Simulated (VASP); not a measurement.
# Band structure of AlNb₂C, by element

AlNb₂C in the hexagonal space group P6₃/mmc, a = 3.080 Å and c = 13.750 Å. Computed with r²SCAN in VASP (11 × 11 × 3 k-points). The size of the dots shows how much of each state lies on each element, as shares of the weight projected on atoms.

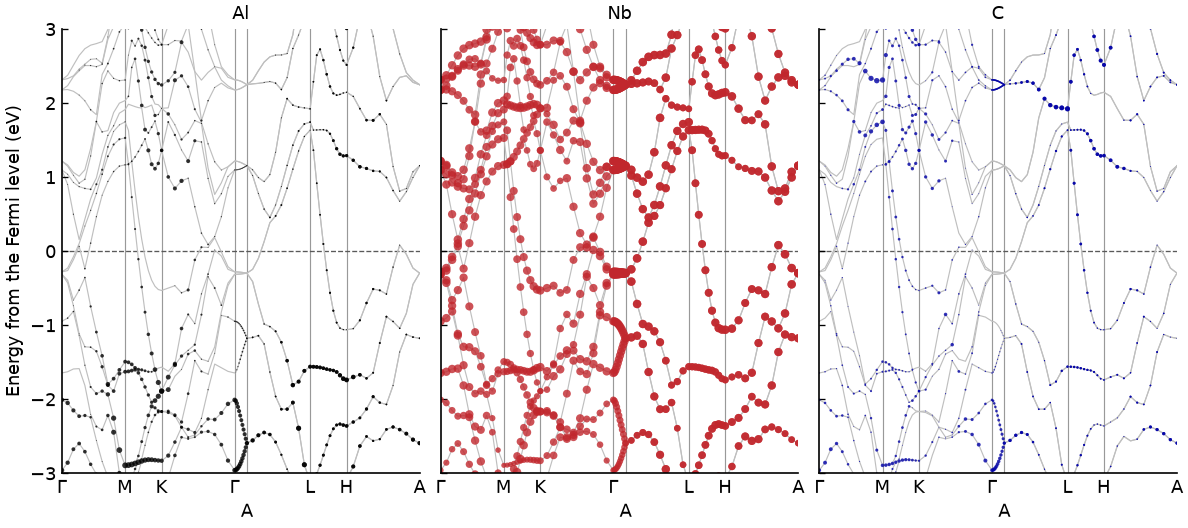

Within 0.3 eV of the Fermi level the states on these lines have 98 % of their weight on Nb, 1 % on C and 1 % on Al.

Run time: 10 min on 8 MPI ranks of AMD EPYC 7R13 (Zen 3), shared host (VASP, SCF and bands, r2SCAN, Nb2AlC, 8 atoms, k-mesh 11×11×3, cutoff 520 eV).
